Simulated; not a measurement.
# CuRhO₂: anisotropic transport of electrons

CuRhO₂, trigonal, space group R3̄m (No. 166); a = 3.044 Å and c = 16.719 Å. The plot compares the c axis with directions perpendicular to it, at 300 K. The bands were computed in the unnamed code with LDA on 18 × 18 × 18 k-points. Transport follows from them with one relaxation time τ for all states and with bands that stay as they are when carriers are added. The cell was relaxed with the same functional.

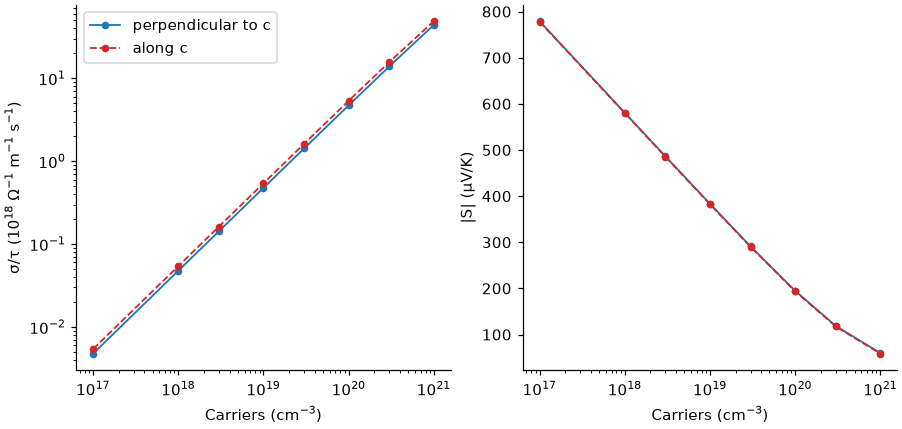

At 10²⁰ electrons per cm³ σ/τ is 1.1 times as large along c as perpendicular to it, while |S| differs by 1 µV/K (195 perpendicular to c, 194 along it). The ratio is that of σ/τ; a relaxation time that depends on direction would change it.

Wall times in the study that this comes from, which may hold more runs than are used here (unnamed code, LDA, CuRhO2, 4 atoms, cutoff 420 eV), all on 2 threads of AMD EPYC 9R45 (Zen 5), shared host:

| run | k-mesh | dense mesh | runs | wall time |
| --- | --- | --- | --- | --- |
| SCF | 6×6×6 | – | 1 | 0.5 s |
| cell relaxation | 9×9×9 | – | 1 | 6 s |
| cell relaxation | 12×12×12 | – | 2 | 8.5 to 11 s each |
| SCF, dense-mesh levels and bands, from a saved state | 12×12×12 | 18×18×18 | 1 | 5.7 s |
| SCF and states at listed k-points, from a saved state | 12×12×12 | – | 3 | 1.9 to 2.6 s each |
